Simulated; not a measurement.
# S_O in Al2O3 (R-3c): charge-transition levels and formation energies

Charge states of S_O in Al2O3 (R-3c), set against the band edges. Model: a cell of 80 host atoms with 1 O taken out and 1 S put in.

Program: an electronic-structure code. Level of theory: place-levels on PBEsol runs: charge-transition levels and formation energies with image-charge correction and potential alignment at the atomic sites; PAW set soft_1. Results are calculated unless marked as measured.

Experimental background.

“Multi-petahertz electron interference in Cr:Al2O3 solid-state material” (2018, pmc:5906618) quotes from earlier work for Al2O3, alpha (corundum) (high-purity reference sample): band gap (optical band gap of host from absorption) 8.7 eV [literature value quoted for a high-purity sample; optical absorption edge, temperature …].

Most raw output is cut from this account.

### Step 1. Set-up

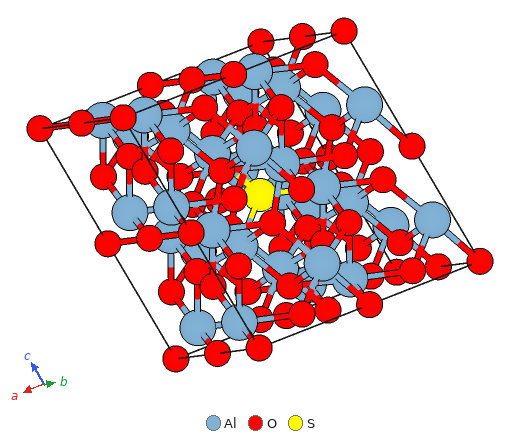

The starting structure, seen slightly off an axis (aluminium light blue, oxygen red, sulfur yellow). Bonds to atoms that aren't drawn are left out. Some periodic images of atoms are drawn too.

The cell holds 80 atoms: 32 Al, 47 O and 1 S. Its edges and angles: a = 10.278 Å, b = 10.278 Å, c = 10.278 Å, α = 55.3°, β = 55.3°, γ = 55.3°. It derives from Al2O3 (space group R-3c). Nearest the centre at fractional (0.625, 0.278, 0.472): S49 at 0.00 Å, Al2 at 1.86 Å, Al41 at 1.86 Å, Al53 at 1.97 Å, Al54 at 1.97 Å, O16 at 2.53 Å, O80 at 2.53 Å, O58 at 2.62 Å.

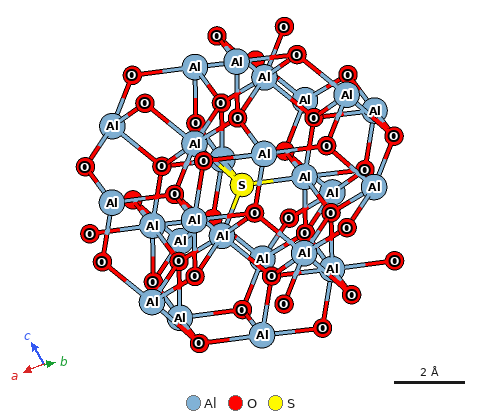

The atoms within 5 Å of the centre.

As a file:

The host's dielectric constants go in as inputs: (3.29, 3.29, 3.26) for the electrons alone, (9.66, 9.66, 11.75) with the ions, from a response run on this crystal (DFPT, PBEsol) at that run's own cell.

The cell's shortest repeat is 9.5 Å.

### Step 2. The runs of each charge state

A transition level is the Fermi level at which two charge states cost the same, so each charge needs its own total energy, at its own relaxed structure.

Random displacements of about 0.05 Å break the site symmetry at the start, so that the relaxation can reach a distorted minimum if there is one. Forces are taken at one point at (¼, ¼, ¼). The cell holds 1 electron more than the neutral one, with a uniform background that keeps it neutral on the whole. The electron count is odd, so at least one spin is unpaired; this run locks the moment at 1 μB.

The sampling was tested on the host first: at the k-points planned (1x1x1 shifted 0.25 0.25 0.25) its energy lies 0.004 eV an atom from the dense-mesh value, under the bound of 0.02 eV set for this test; that bounds the host's error, not the defect's.

One of the inputs; charge, spin and start change from state to state.

qm1_M1.relax/input.yaml

```yaml
crystal:
  lattice:
    - [2.38665266, 1.37793456, 4.33762254]
    - [-2.38665266, 1.37793456, 4.33762254]
    - [0.0, -2.75586912, 4.33762254]
  atoms:
    - { symbol: Al, position: [0.6479532, 0.6479532, 0.6479532] }
    - { symbol: Al, position: [0.8520468, 0.8520468, 0.8520468] }
    - { symbol: Al, position: [0.1479532, 0.1479532, 0.1479532] }
    - { symbol: Al, position: [0.3520468, 0.3520468, 0.3520468] }
    - { symbol: O, position: [0.44416831, 0.05583169, 0.75] }
    - { symbol: O, position: [0.94416831, 0.25, 0.55583169] }
    - { symbol: O, position: [0.05583169, 0.75, 0.44416831] }
    - { symbol: O, position: [0.75, 0.44416831, 0.05583169] }
    - { symbol: O, position: [0.25, 0.55583169, 0.94416831] }
    - { symbol: O, position: [0.55583169, 0.94416831, 0.25] }
  supercell: [2, 2, 2]
  defects: [{ substitution: { at: 48, symbol: S } }]
total_charge: -1
basis:
  ecutwfc: 420
  xc_grid: 2
hamiltonian:
  xc: pbesol
  pseudopotentials: { kind: paw, paw: { folder: soft_1 }, xc_functional: pbe }
kpoints:
  mp_grid: { grid: [1, 1, 1], shift: [0.25, 0.25, 0.25] }
magnetization:
  spin_polarized: true
  initial_magnetization: 1
  spin_locking: { lock_magnetization: hard }
scf:
  occupations: { method: fixed }
  max_iter: 80
output:
  forces: true
  charged_corrections: { epsilon: [3.29, 3.29, 3.26], static_epsilon: [9.66, 9.66, 11.75] }
relax:
  f_tol: 0.02
  max_steps: 80
  random_displacement: { amplitude: 0.05, seed: 422 }
checkpoint:
  write: "../qm1_M1.relax.run"
  compress: false
  write_wavefunctions: true
  write_every: 100000
```

Command:

```console
$ dft run input.yaml --threads 4 --pin off --max-ram 7536MiB --backend cpu --events-out ev --progress --plain --runs-dir out
```

Defect states can disperse in a cell of this size, so the energy is taken again at a 2×2×2 shifted mesh, on the relaxed structure.

The run of this state that the levels use, under PBEsol:

qm1_M1.point/input.yaml

```yaml
crystal:
  checkpoint: "../qm1_M1.relax.run"
  host: checkpoint
total_charge: -1
basis:
  ecutwfc: 420
  xc_grid: 2
hamiltonian:
  xc: pbesol
  pseudopotentials: { kind: paw, paw: { folder: soft_1 }, xc_functional: pbe }
kpoints:
  mp_grid: { grid: [2, 2, 2], shift: [0.5, 0.5, 0.5] }
magnetization:
  spin_polarized: true
  initial_magnetization: 1
  spin_locking: { lock_magnetization: hard }
scf:
  occupations: { method: fermi_dirac, width: 0.01 }
  max_iter: 80
output:
  forces: true
  eigenvalues: true
  charged_corrections:
    epsilon: [3.29, 3.29, 3.26]
    static_epsilon: [9.66, 9.66, 11.75]
    defect_position: [0.625, 0.277916, 0.472084]
  eigenstates: { localisation: true }
  populations: true
  efg: {}
  band_densities: [{ bands: [v1, v1] }, { bands: [c1, c1] }]
  write_density: true
  write_potential: true
  volumetric_format: npy
checkpoint:
  read: "../qm1_M1.relax.run"
  write: "../qm1_M1.point.run"
  compress: false
  write_wavefunctions: false
  write_every: 100000
```

Relaxations under PBEsol at one point at (¼, ¼, ¼); times on 4 threads of Arm Neoverse V1, shared host:

```
charge  moment (μB)  occupations    outcome  steps  largest displacement against the far atoms (Å)     time
    −1            1        fixed  converged      6                                            0.30  1.8 min
     0            0        fixed  converged      5                                            0.29     51 s
    +1            1        fixed  converged      6                                            0.35  2.3 min
```

Single points under PBEsol at a 2×2×2 shifted mesh; times on 4 threads of Arm Neoverse V1, shared host:

```
charge  moment (μB)  occupations    outcome     time
    −1            1  fermi-dirac  converged    3 min
     0            0  fermi-dirac  converged     76 s
    +1            1  fermi-dirac  converged  2.5 min
```

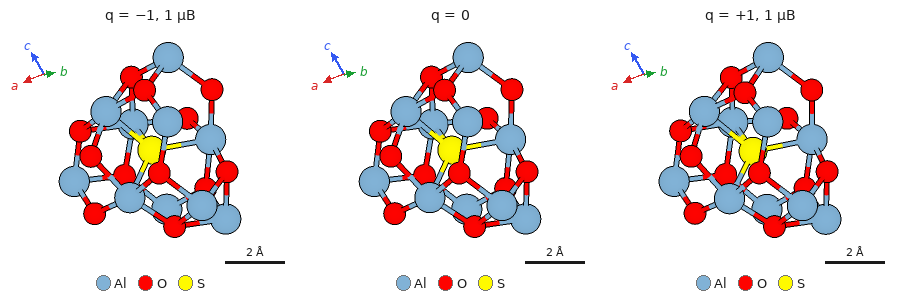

The structures near the centre after relaxation with PBEsol, by charge.

Distances (Å) from S49 to the nearest atoms after relaxation with PBEsol:

```
charge  moment (μB)       1.       2.       3.       4.      5.      6.
    −1            1  Al 2.10  Al 2.10  Al 2.19  Al 2.19  O 2.69  O 2.69
     0            0  Al 2.09  Al 2.09  Al 2.18  Al 2.18  O 2.69  O 2.69
    +1            1  Al 2.12  Al 2.12  Al 2.27  Al 2.27  O 2.68  O 2.68
```

### Step 3. place-levels, PBEsol

A charged cell interacts with its images and the background, and its potential has another zero than the host's. place-levels removes the first by a point-charge model, screened by the static dielectric constant since the ions have relaxed around the charge, and the second by comparing potentials at atoms far from the defect.

The host is a run of the defect-free crystal in the same cutoffs, grids and k-points, so that basis and sampling errors cancel in part in the differences. The host is run in a cell of 10 atoms on a matching mesh. Its band edges are searched through the zone by a band path, so the gap is smaller than, or equal to, that on the mesh. Chemical potentials are energies per atom of O (O2 molecule) and S (S12 rings, Pnnm, not the stable S8 form), run with the same functional and cutoff.

levels.point.yaml

```yaml
host:
  run: host.point.run
states: [qm1_M1.point.run, q0.point.run, qp1_M1.point.run]
geometry_from:
  qm1_M1.point.run: qm1_M1.relax.run
  q0.point.run: q0.relax.run
  qp1_M1.point.run: qp1_M1.relax.run
  host.point.run: host.relax.run
chemical_potentials:
  O:
    energy: -558.291301
    dataset: <sha256 of the dataset>
  S:
    energy: -884.879195
    dataset: "<sha256 of the dataset>"
epsilon: [3.29, 3.29, 3.26]
static_epsilon: [9.66, 9.66, 11.75]
vertical:
  - { from: qm1_M1.point.run, to: qm1_M1.point_neutral.run }
  - { from: qp1_M1.point.run, to: qp1_M1.point_neutral.run }
```

Command:

```console
$ dft place-levels levels.point.yaml -- --threads 4 --pin off --max-ram 7536MiB
```

Run time: 0.39 s. Hardware: 4 threads of Arm Neoverse V1, shared host.

Levels between the charges placed, in eV above the valence top:

```
        gap (eV)  (+1/0)  (0/−1)
PBEsol      6.04    0.91    6.06
```

Corrections by state:

```
charge  moment (μB)  image terms and alignment (eV)  band filling (eV)                                ε used  over the lowest of its charge, as the program ranks them, band filling apart (eV)
    +1          1.0                           0.366                  -  principal values (9.66, 9.66, 11.75)                                                                              0.000
     0          0.0                           0.000                  -                                     -                                                                              0.000
    −1          1.0                          -0.026             -1.151  principal values (9.66, 9.66, 11.75)                                                                              0.000
```

The charged structures listed were also run neutral, and place-levels reads from each pair, by the potential or the spins, how wide the charge is by which they differ; that can be the carrier of either run.

```
charge  rms radius (Å)  spread where it is widest against the cell (Å)  wide from (Å)  reading
    +1             1.6                                            1.01           1.36   narrow
    −1             6.0                                            3.60           1.36     wide
```

The neutral runs of these pairs need not share the spin of the lowest neutral state, and very wide values only mean spread over the cell.

From the program's caveats on the states, each cut to its opening words:

- charge −1 (1 μB): it parts from the run at its places by a charge that spreads by about 3.6 Å along one vector (1.4 Å or more is wide), by its potential at epsilon [3.29, 3.29, [...]
- charge −1 (1 μB): a band-filling correction moves a carrier to the host's band edge, which changes its energy by -1.151 eV
- charge −1 (1 μB): its moments are held at its close (magnetization.spin_locking), by a field of 0.425 eV a Bohr magneton, and its energy and levels are of the state that this [...]

The host's formation energy from the elements is -3.093 eV per atom; it sets how far the chemical potentials can move.

Limit set by the element alone; other compounds of these elements are not counted. Chemical potentials from the elements' reference states: Al 0.00 eV, O -5.15 eV, S 0.00 eV. Formation energies (Al-rich), with the Fermi level at the valence top and at the conduction bottom (gap 6.04 eV):

```
charge  at valence top (eV)  at conduction bottom (eV)  correction included (eV)
    +1                 0.52                       6.55                      0.37
     0                 1.43                       1.43                      0.00
    −1                 7.49                       1.45                     -1.18
```

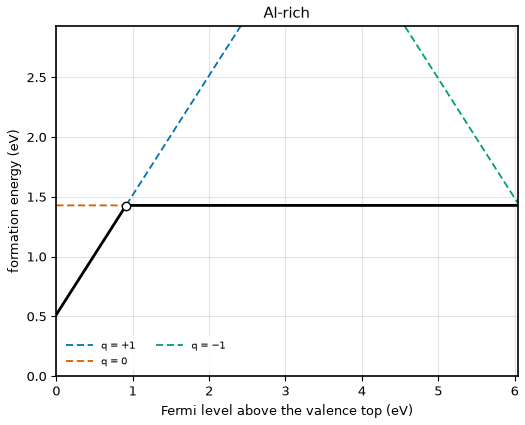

Formation energy against Fermi level; the thick line follows the lowest charge state and circles mark the transition levels.

Limit set by the element alone; other compounds of these elements are not counted. Chemical potentials from the elements' reference states: O 0.00 eV, Al -7.73 eV, S 0.00 eV. Formation energy by charge state (O-rich; gap 6.04 eV):

```
charge  at valence top (eV)  at conduction bottom (eV)  correction included (eV)
    +1                 5.67                      11.71                      0.37
     0                 6.58                       6.58                      0.00
    −1                12.64                       6.61                     -1.18
```

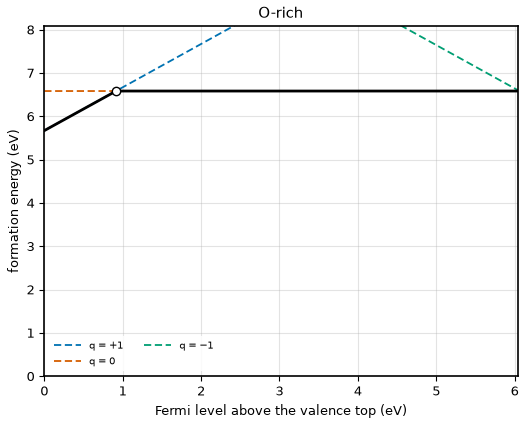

Formation energy against Fermi level; the thick line follows the lowest charge state and circles mark the transition levels.

### Step 4. Effect of the sampling

The relaxations' own energies give the levels at their sampling, for comparison.

levels.relax_mesh.yaml

```yaml
host:
  run: host.relax.run
states: [qm1_M1.relax.run, q0.relax.run, qp1_M1.relax.run]
chemical_potentials:
  O:
    energy: -558.291301
    dataset: <sha256 of the dataset>
  S:
    energy: -884.879195
    dataset: "<sha256 of the dataset>"
```

Command:

```console
$ dft place-levels levels.relax_mesh.yaml -- --threads 4 --pin off --max-ram 7536MiB
```

Elapsed: 0.13 s, on 4 threads.

Levels between neighbouring charges, in eV above the valence top:

```
                        gap (eV)  (+1/0)  (0/−1)
one point at (¼, ¼, ¼)      6.04    0.92    6.06
  a 2×2×2 shifted mesh      6.04    0.91    6.06
```

Going from one point at (¼, ¼, ¼) to a 2×2×2 shifted mesh moves the levels that carry no band-filling term by up to 0.01 eV and formation energies against the elements by up to 0.01 eV; band-filling terms, which differ between samplings, are in these energies.

### Step 5. What came out

| Quantity | Value |
| --- | --- |
| gap of the host | 6.04 eV (PBEsol) |
| level (plus 1/0) | 0.91 eV above the valence top |
| level (0/minus 1) | 6.06 eV above the valence top, past the conduction bottom (7.21 eV above the valence top without the band-filling term) |
| lowest of the charges placed, just above the valence top (0.02 eV) | +1 |
| lowest of the charges placed, just below the conduction bottom (0.02 eV) | 0 |
| lowest formation energy at mid-gap of the charges run, Al-rich | 1.43 eV |
| lowest formation energy at mid-gap of the charges run, O-rich | 6.58 eV |

**Reading.** Of the charges placed (−1, 0 and +1), the lowest changes at 0.91 eV (+1/0) above the valence top, in a gap of 6.04 eV. Charges above +1 were not placed, so these runs say nothing of levels that involve them. States placed: +1 at 1 μB; 0 at 0 μB; −1 at 1 μB. Other spin states or structures, where not listed, weren't placed. The program finds carriers beyond a band edge of the host and adds a band-filling term at charge −1 (-1.15 eV); steps to such a charge show no bound level, and a defect level inside a band would be read the same way. S is taken at its element; compounds, which aren't counted here, bound the chemical potentials and would shift these formation energies. Going from one point at (¼, ¼, ¼) to a 2×2×2 shifted mesh moves the levels that carry no band-filling term by up to 0.01 eV and formation energies against the elements by up to 0.01 eV; band-filling terms, which differ between samplings, are in these energies. What this leaves open: PBEsol makes the gap too small and tends to spread out bound carriers; where a gas molecule sets a chemical potential or the host's formation energy, its binding is uncorrected.

Comparison with the measured values:

| quantity | measured | PBEsol |
| --- | --- | --- |
| band gap (least gap of the host; the measured gap is an optical one, which needn't be the least gap) (eV) | 8.7 | 6.04 (-2.66 eV) |

Measured values from pmc:5906618 (2018).

How well it matches: The band gap is off by -2.66 eV: a clear miss. Local and semilocal functionals usually give gaps below the measured ones. An optical gap can lie under the band gap by the exciton's binding. Zero-point and thermal motion shift the measured gap.

[Logs are printed without paths, hosts, clocks, repeated set-up lines and the standing remarks that a program may print on its own settings, such as how far it seeks lower states.]

[Hosts, paths, dates, database ids (printed as entryN), source tags and the programs' standing remarks are cut or masked in the printed files.]

[Where a table of states has a column of steps, it counts the stored structures, which are thinned; the runs took as many ionic steps or more.]

[A defect's name tells the site on which it was built; relaxed atoms can leave that site.]

[For some hosts the program warned that the k-mesh of the response run may be too coarse for force constants and the static dielectric constant; such warnings are not shown here.]
